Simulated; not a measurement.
**Energy of AgAu along a strain of the cell**

System: AgAu (2 atoms in the cell).
Method: Kohn-Sham DFT of a periodic cell, PBEsol, built-in PAW, no spin polarisation.

The 6 runs differ only in the geometry, by a strain of the cell at fixed fractional positions. Against run 4, the strain is εxy = η. The structure derives from a Materials Project entry.

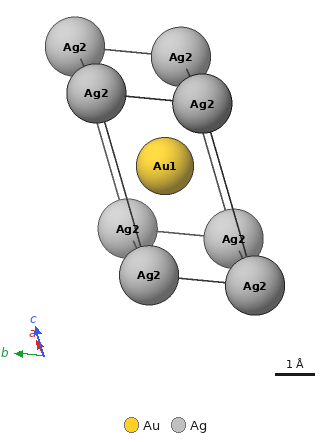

Figure 1. The structure of run 4 (spheres-only view of the reduced cell, seen at an oblique angle; atoms are numbered from 1 in the order of the input). An atom can appear more than once, as a periodic image.

## Input of run 4
```yaml
crystal:
  lattice:
    - [1.4617955608, 0.8488266867, 4.7306410783]
    - [-1.4533801734, 0.8342508081, 4.7306410783]
    - [-0.0084153875, -1.6830774949, 4.7306410783]
  atoms:
    - { symbol: Au, position: [0.5, 0.5, 0.5] }
    - { symbol: Ag, position: [0.0, 0.0, 0.0] }
hamiltonian:
  xc: pbesol
  pseudopotentials: { kind: paw }
kpoints:
  mp_grid: { grid: [9, 9, 9] }
scf:
  occupations: { method: fermi_dirac, width: 0.05 }
output:
  forces: true
  stress: true
  eigenvalues: true
```

Command:
```bash
dft run input.yaml --threads 2 --pin off --max-ram 5632MiB --backend cpu --events-out ev --progress --plain --runs-dir out
```

Lattice vectors (Å) and fractional positions of run 4:
```
   1.461796    0.848827    4.730641
  -1.453380    0.834251    4.730641
  -0.008415   -1.683077    4.730641
Au  0.500000  0.500000  0.500000
Ag  0.000000  0.000000  0.000000
```

Run 3 differs from it as follows:
```diff
-    - [1.4617955608, 0.8488266867, 4.7306410783]
-    - [-1.4533801734, 0.8342508081, 4.7306410783]
-    - [-0.0084153875, -1.6830774949, 4.7306410783]
+    - [1.4575878671, 0.8415387474, 4.7306410783]
+    - [-1.4575878671, 0.8415387474, 4.7306410783]
+    - [0.0, -1.6830774949, 4.7306410783]
```

## Results, with one run withheld

| run | strain parameter η (%) | free energy per atom, from the lowest run given (meV) | pressure (GPa) |
| --- | --- | --- | --- |
| 1 | −2.5001 | 3.88 | −4.49 |
| 2 | −1.5000 | 0.77 | −4.64 |
| 3 | −0.5000 | ? | ? |
| 4 | 0.0000 | 0.00 | −4.67 |
| 5 | 0.5000 | 0.77 | −4.64 |
| 6 | 1.5000 | 3.88 | −4.49 |

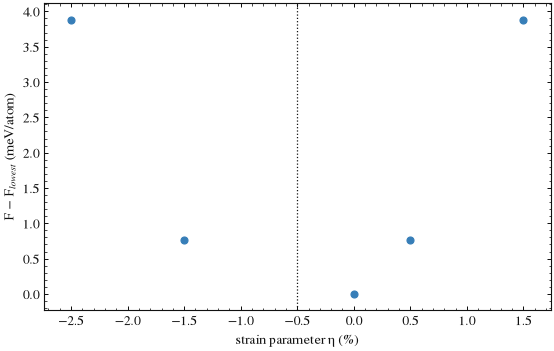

Figure 2. Free energy per atom of the runs given; the dotted line marks run 3.

Fit the runs given and predict run 3.

A cubic polynomial in the coordinate, fitted to the 5 runs given, misses them by under 0.01 meV per atom. With x = η + 0.4000, it reads F = −0.25284 + 0.20865 x + 1.0356 x² − 0.00037152 x³ (meV per atom). At run 3 it gives −0.26 meV per atom, and the run itself gives −0.26. The fit has its minimum at η = −0.5007 %.

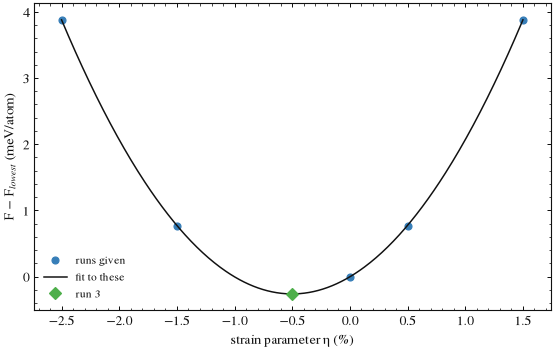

Figure 3. The fit and the withheld run.

## Output, shortened to warnings, some set-up lines, iterations and results (run 3)
```
Basis set: ecut = 420 eV, 675 PW (Γ), FFT grids on a1−a3, a2−a3, a3, exchange–correlation on 40×40×72 points (8 copies of the dense FFT grid, shifted against one another)
Symmetry: 12 space group operations
k-points: 85 of 729
Initial density: superposition of atomic densities (neutral atoms: chi_scale 0, normalization atom), corrected by the library's trained network
[...]
SCF iter   1: F=—  HF=-20529.450663 eV  |F-HF|=—  |Δ(HF+E_count)|=         —  Δρ=8.27e-3  dr2=2.26e-2  ethr=1.77e-3  ⟨swp⟩=4.8  Hψ=7390  notcnv=0
SCF iter   2: F=—  HF=-20529.445028 eV  |F-HF|=—  |Δ(HF+E_count)|=   5.63e-3  Δρ=1.64e-3  dr2=3.60e-4  ethr=5.95e-5  ⟨swp⟩=2.1  Hψ=3814  notcnv=0  defer=3
SCF iter   3: F=—  HF=-20529.444943 eV  |F-HF|=—  |Δ(HF+E_count)|=   8.42e-5  Δρ=6.74e-4  dr2=6.78e-5  ethr=9.48e-7  ⟨swp⟩=2.8  Hψ=3517  notcnv=0  defer=3
SCF iter   4: F=—  HF=-20529.444924 eV  |F-HF|=—  |Δ(HF+E_count)|=   1.98e-5  Δρ=8.05e-5  dr2=1.18e-6  ethr=1.78e-7  ⟨swp⟩=2.2  Hψ=3554  notcnv=0  defer=3
SCF iter   5: F=-20529.444924 eV  HF=-20529.444924 eV  |F-HF|=4.10e-8  |Δ(HF+E_count)|=   6.79e-8  Δρ=1.64e-5  dr2=2.66e-8  ethr=3.09e-9  ⟨swp⟩=2.1  Hψ=2868  notcnv=0  defer=3
SCF iter   6: F=-20529.444924 eV  HF=-20529.444924 eV  |F-HF|=2.02e-9  |Δ(HF+E_count)|=   4.27e-8  Δρ=3.66e-6  dr2=1.08e-9  ethr=7.00e-11  ⟨swp⟩=1.8  Hψ=6099  notcnv=0
SCF 1 converged in 6 iterations: F = -20529.444924 eV  dr2 = 1.08e-9
SCF converged after 6 iterations
Free energy (F): -20529.444924 eV
Harris-Foulkes:  -20529.444924 eV  (|F-HF|=2.02e-9)
Internal energy: -20529.442364 eV  (E = F + TS)
E sigma→0 (E₀):  -20529.443644 eV
Entropy (-TS):   -0.002560 eV (-1.280 meV/atom)
Fermi energy:    18.350171 eV
--- Per-component energies (eV) ---
  E_band       = -464.019725
  E_kinetic    = 1130.908236
  E_local      = -3964.056242  (includes V_loc(G=0)·N_el)
  E_nonlocal   = 160.217949
  E_hartree    = 1746.088581
  E_xc         = -409.793937
  E_vxc        = -508.341789  (∫ρ·V_xc dr)
  E_paw        = -13400.315974  (= ΣΔE_a)
  E_vpaw       = -774.927746  (= ΣTr[D̂ρ^β])
  E_aug_tail   = 0.001753  (compensation charges beyond the density's cutoff)
  E_ewald      = -5793.124948
  E_core_change = 0.632218  (= ΣΔE_core)
  E_smearing   = -0.002560  (= −TS)
  E_closure    = -0.000000  (closes the sum)
  Σ components = -20529.444924   (vs F -20529.444924, Δ=0.00e0)
--- Forces (eV/Å), atoms counted from 1 ---
  atom   1  Au    -0.00000000     0.00000000    -0.00000000
  atom   2  Ag     0.00000000    -0.00000000     0.00000000
  max |Σ_I F_I| component: 6.73e-29 eV/Å
--- Stress (GPa, compression-positive) ---
       -5.446956      -0.000000       0.000000
       -0.000000      -5.446956      -0.000000
        0.000000      -0.000000      -3.151183
  P = ⅓ Tr σ = -4.6817 GPa (-46.817 kbar)
```

Notes: Spin–orbit coupling is left out, which matters for Au.

Timing: 6 timed runs behind this (PBEsol single point; inputs of 2 atoms) took 4.9 to 16 s of wall time each (median 15 s), on 2 threads of Intel Xeon at 2.5 GHz (Skylake/Cascade Lake). The hosts were shared, and the program was a development build.
